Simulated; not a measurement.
# Relaxation around a Na interstitial in TiO₂

A Na interstitial in TiO₂, a crystal with space group I4₁/amd: neutral, in a supercell of 97 atoms whose total spin moment was set to 1 μB. The atoms were relaxed with r²SCAN.

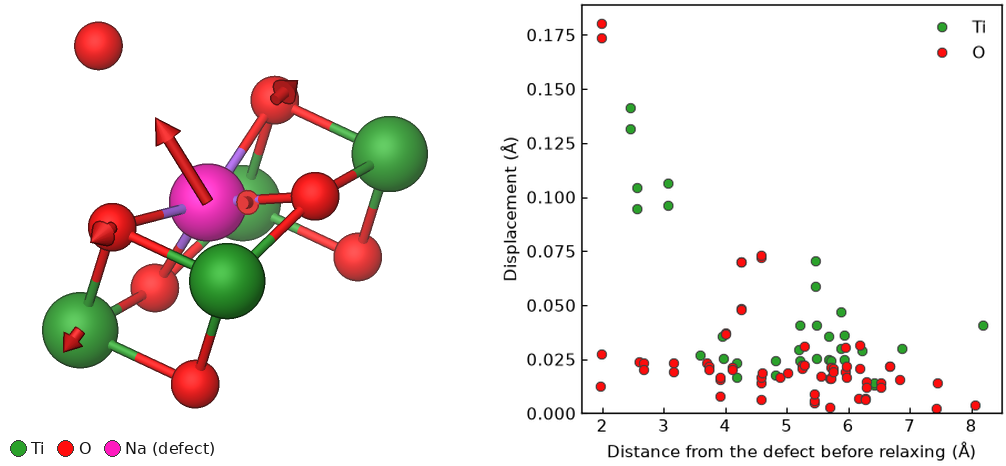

Left: the surroundings of the defect before relaxing, with arrows 3 times as long as the displacements. Right: how far each other atom moves.

The nearest neighbours of the Na atom are four O. Their distance from it grows from 1.98 to 2.12 Å on average. They don't all do so alike: afterwards they lie between 2.07 and 2.21 Å away. One O from farther out comes as near as that, 2.13 Å away. Na itself leaves the site's centre by 0.46 Å. The largest displacement of another atom is 0.18 Å; beyond 4.8 Å, half the shortest distance between a defect and its periodic image, no atom moves by more than 0.08 Å.

Measured cost: 17 min on 4 threads of Arm Neoverse V2, shared host (relaxation of atoms, r2SCAN, spin-polarised, NaTi32O64, 97 atoms, k-mesh 1×1×1, cutoff 500 eV).
